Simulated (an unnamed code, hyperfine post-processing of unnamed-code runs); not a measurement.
# 7Li NMR of paramagnetic LiMnPO4, part 2 of 2

How far does Mn shift the 7Li, 31P and 17O resonances of LiMnPO4 at 320 K?

DFT, PBEsol+U, plane-wave PAW, default files, collinear spin, scalar-relativistic.

So far: Starting point; Saturated spin state.

## (3) Spin flips

Above the ordering point the moments are not free: their couplings set the Weiss constant, which scales every shift. Reversing one ion measures these couplings, and shows at once how much of each shift that ion sends.

Input file input.yaml:

```yaml
crystal:
  lattice:
    - [0.0, 5.657554, 4.73549]
    - [2.882124, 0.0, 4.73549]
    - [2.882124, 5.657554, 0.0]
  atoms:
    - { symbol: Mn, position: [0.1863206882, 0.1863206882, 0.3136793118], spin: -4.1 }
    - { symbol: Mn, position: [0.9363206882, 0.9363206882, 0.0636793118], spin: 4.1 }
    - { symbol: P, position: [0.6204128161, 0.6204128161, 0.3795871839] }
    - { symbol: P, position: [0.8704128161, 0.8704128161, 0.6295871839] }
    - { symbol: O, position: [0.4360896659, 0.613269996, 0.7111621593] }
    - { symbol: O, position: [0.9478544108, 0.5029605004, 0.2062853881] }
    - { symbol: O, position: [0.5388378407, 0.0105218212, 0.8139103341] }
    - { symbol: O, position: [0.0437146119, 0.9071002994, 0.3021455892] }
    - { symbol: O, position: [0.5029605004, 0.9478544108, 0.3428997006] }
    - { symbol: O, position: [0.613269996, 0.4360896659, 0.2394781788] }
    - { symbol: O, position: [0.0105218212, 0.5388378407, 0.636730004] }
    - { symbol: O, position: [0.9071002994, 0.0437146119, 0.7470394996] }
    - { symbol: Li, position: [0.5681569225, 0.5681569225, 0.9318430775] }
    - { symbol: Li, position: [0.3181569225, 0.3181569225, 0.6818430775] }
magnetization:
  spin_polarized: true
kpoints:
  mp_grid: { grid: [5, 5, 5] }
scf:
  lower_state_search: "off"
  occupations: { method: fermi_dirac, width: 0.02 }
hamiltonian:
  xc: pbesol
  hubbard: [{ species: Mn, l: d, u_eff: 3.9 }]
output:
  efg:
    contact_densities: true
    quadrupole_moments_barn: { Mn: 0.33, O: -0.02558, Li: -0.0401 }
  forces: false
```

Command:

```
$ dft run input.yaml --threads 4 --pin off --max-ram 8192MiB --backend cpu --events-out ev --progress --plain --runs-dir out
```

What it wrote:

```text
[a pick of lines, long numbers rounded; other set-up, energy and force rows are left out]
[...]
atom   1  Mn V_zz =    -6.644022   η = 0.5679   by run symmetry: allowed   C_q = -53.0151 MHz
[...]
atom   2  Mn V_zz =    -6.644292   η = 0.5678   by run symmetry: allowed   C_q = -53.0172 MHz
[...]
atom   3  P  V_zz =    +1.678485   η = 0.3156   by run symmetry: allowed
[...]
atom   4  P  V_zz =    +1.678417   η = 0.3155   by run symmetry: allowed
[...]
atom   5  O  V_zz =    +8.177534   η = 0.4784   by run symmetry: allowed   C_q = -5.0580 MHz
[...]
atom   6  O  V_zz =    +7.806597   η = 0.5472   by run symmetry: allowed   C_q = -4.8285 MHz
[...]
atom   7  O  V_zz =    +8.177549   η = 0.4784   by run symmetry: allowed   C_q = -5.0580 MHz
[...]
atom   8  O  V_zz =    +7.806589   η = 0.5473   by run symmetry: allowed   C_q = -4.8285 MHz
[...]
atom   9  O  V_zz =    +7.806597   η = 0.5472   by run symmetry: allowed   C_q = -4.8285 MHz
[...]
atom  10  O  V_zz =    +8.177534   η = 0.4784   by run symmetry: allowed   C_q = -5.0580 MHz
[...]
atom  11  O  V_zz =    +8.177549   η = 0.4784   by run symmetry: allowed   C_q = -5.0580 MHz
[...]
atom  12  O  V_zz =    +7.806589   η = 0.5473   by run symmetry: allowed   C_q = -4.8285 MHz
[...]
atom  13  Li V_zz =    -0.212316   η = 0.0179   by run symmetry: allowed   C_q = +0.2059 MHz
[...]
atom  14  Li V_zz =    -0.212360   η = 0.0179   by run symmetry: allowed   C_q = +0.2059 MHz
[...]
Occupation matrices written to <dir>
```

The job ended after 13 s (4 threads of Intel Xeon 6975P-C (Granite Rapids), shared host; peak memory 1.1 GiB).

The parallel state has -14117.9443 eV at zero smearing. Each flip reverses one ion with all its periodic images. It gives an energy and, by half the change of the contact field, the share of that set of ions in each shift at 320 K (ppm; atoms of one site can get unlike shares):

| atom reversed | energy (eV) | change (meV) | Li | P | O(1) | O(2) |
| --- | --- | --- | --- | --- | --- | --- |
| Mn1 | -14117.9651 | -20.8 | -19 / 143 | 4590 / 6220 | 462 / 13800 | 10900 / 11300 |

In mean-field theory Θ = ΔE (S + 1) / (6 S k_B): Θ = -56 K. Couplings between an ion and its own images are missing, but in this cell they lie beyond the nearest magnetic neighbours. Θ = 0 is used for the shifts.

## (4) The ladder of functionals

Spin transfer to the ligands hangs on how far the functional delocalises the open shell, so other levels show how much the fields depend on it.

Contact fields (T) with all moments parallel; times on 4 threads of Intel Xeon 6975P-C (Granite Rapids), shared host. B3LYP ran on a 4×4×4 mesh, against 5×5×5 for the first row. Each level takes the cutoff that its files ask for.

| level | moment (μB) | time | Li | P | O(1) | O(2) |
| --- | --- | --- | --- | --- | --- | --- |
| PBEsol +U Mn 3.9 eV | 10.00 | 12 s | 0.0253 | 2.21 | 2.92 | 4.52 |
| PBEsol +U Mn 3 eV | 10.00 | 11 s | 0.0273 | 2.30 | 3.11 | 4.81 |
| r2SCAN +U Mn 2 eV | 10.00 | 28 s | 0.00376 | 2.23 | 3.55 | 5.78 |
| B3LYP | 10.00 | 70 s | 0.00761 | 2.08 | 3.73 | 6.11 |

## (5) From fields to shifts

The shift is δ = B · g μB (S + 1) / (3 k_B (T − Θ)) with g = 2; at 320 K and Θ = 0 K one tesla gives 4898 ppm. The anisotropy is a sum over point dipoles on the Mn ions, scaled alike; on atoms bound to Mn, spin in their own p shell adds an anisotropy that this leaves out.

| site | nucleus | δ_iso (ppm) | with the calculated Θ | reduced anisotropy (ppm) | asymmetry |
| --- | --- | --- | --- | --- | --- |
| Li | 7Li | 124 | 105 | 1510 | 0.24 |
| P | 31P | 10800 | 9200 | -1300 | 0.53 |
| O(1) | 17O | 14300 | 12200 | 3900 | 0.18 |
| O(2) | 17O | 22200 | 18800 | 5740 | 0.50 |

The reduced anisotropy is δ_zz − δ_iso, with zz the principal value farthest from δ_iso. The Weiss constant adds its own doubt: exchange couplings from semilocal functionals with a U can miss even their sign, and a Θ lower by 100 K would lower every shift by 24 %.

7Li MAS at 9.4 T (155.6 MHz), 40 kHz, 320 K; contact and dipolar shift alone, no orbital or quadrupolar part; lines under 1.5 % of the strongest are left out. NMR lines, with heights relative to the strongest:

| position (ppm) | label | intensity |
| --- | --- | --- |
| -1161.8 | Li -5 | 2.9 |
| -904.7 | Li -4 | 12 |
| -647.5 | Li -3 | 47 |
| -390.4 | Li -2 | 100 |
| -133.2 | Li -1 | 67 |
| 123.9 | Li centre | 44 |
| 381.1 | Li +1 | 21 |
| 638.2 | Li +2 | 38 |
| 895.4 | Li +3 | 33 |
| 1152.5 | Li +4 | 32 |
| 1409.7 | Li +5 | 17 |
| 1666.8 | Li +6 | 7.0 |
| 1923.9 | Li +7 | 2.2 |

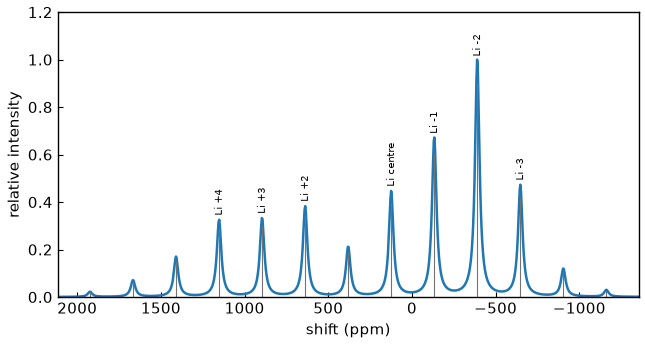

The NMR spectrum, broadened with Lorentzians of width 32 ppm; bars mark the lines.

31P MAS at 9.4 T (162.2 MHz), 40 kHz, 320 K; contact and dipolar shift alone, no orbital or quadrupolar part; lines under 1.5 % of the strongest are left out. Lines of the NMR spectrum (strongest = 100):

| position (ppm) | label | intensity |
| --- | --- | --- |
| 9331.8 | P -6 | 4.7 |
| 9578.5 | P -5 | 15 |
| 9825.2 | P -4 | 33 |
| 10071.8 | P -3 | 55 |
| 10318.5 | P -2 | 48 |
| 10565.2 | P -1 | 40 |
| 10811.8 | P centre | 77 |
| 11058.5 | P +1 | 94 |
| 11305.2 | P +2 | 100 |
| 11551.8 | P +3 | 49 |
| 11798.5 | P +4 | 19 |
| 12045.2 | P +5 | 4.7 |

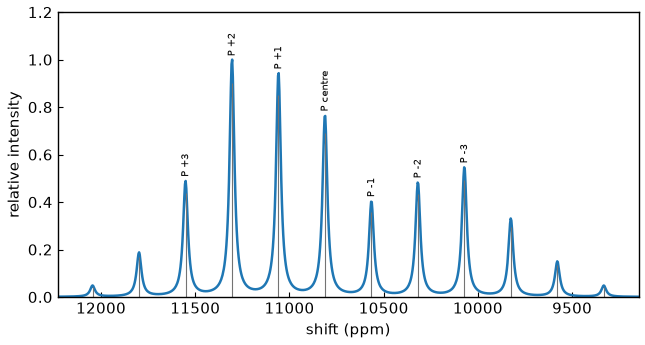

The NMR spectrum, broadened with Lorentzians of width 31 ppm; bars mark the lines.

## (6) Outcome

```
spin of Mn                                   : 2.50
Weiss constant, mean field (rough, not used) : -56 K
7Li contact shift at 320 K, Θ = 0 K          : 124 ppm
31P contact shift at 320 K, Θ = 0 K          : 10800 ppm
17O contact shift at 320 K, Θ = 0 K          : 14300, 22200 ppm
```

At 320 K the Mn moments shift 7Li on Li by 124 ppm, 31P on P by 10800 ppm, 17O on O(1) by 14300 ppm and 17O on O(2) by 22200 ppm, scaled with a pure Curie law. No measured Weiss constant is at hand, and the one from single flips is too rough to scale with, so the shifts are given for a pure Curie law; each 30 K of Θ would move them by about 9 %. The calculated Θ of -56 K would multiply them by 0.85. Over the levels shown that keep the moment, the field at Li runs from 0.00376 T (r2SCAN +U Mn 2 eV) to 0.0273 T (PBEsol +U Mn 3 eV). 2 further runs of this session (trial settings, or flips that did not finish) are not shown. All this holds only well above the ordering temperature and the strongest exchange, neither of which is computed. The orbital (chemical) shift and the pseudocontact shift from g anisotropy are not included. For anions bound to the magnetic ion the point-dipole anisotropy lacks the spin in their own p orbitals, and their lines are broad and relax fast. The dipole sum is for a spherical crystallite; bulk susceptibility, which broadens real lines, and quadrupolar couplings are left out.

[Logs are printed without paths, hosts, clocks, repeated set-up lines and the standing remarks that a program may print on its own settings, such as how far it seeks lower states.]

[Hosts, paths, dates, database ids (printed as entryN), source tags and the programs' standing remarks are cut or masked in the printed files.]
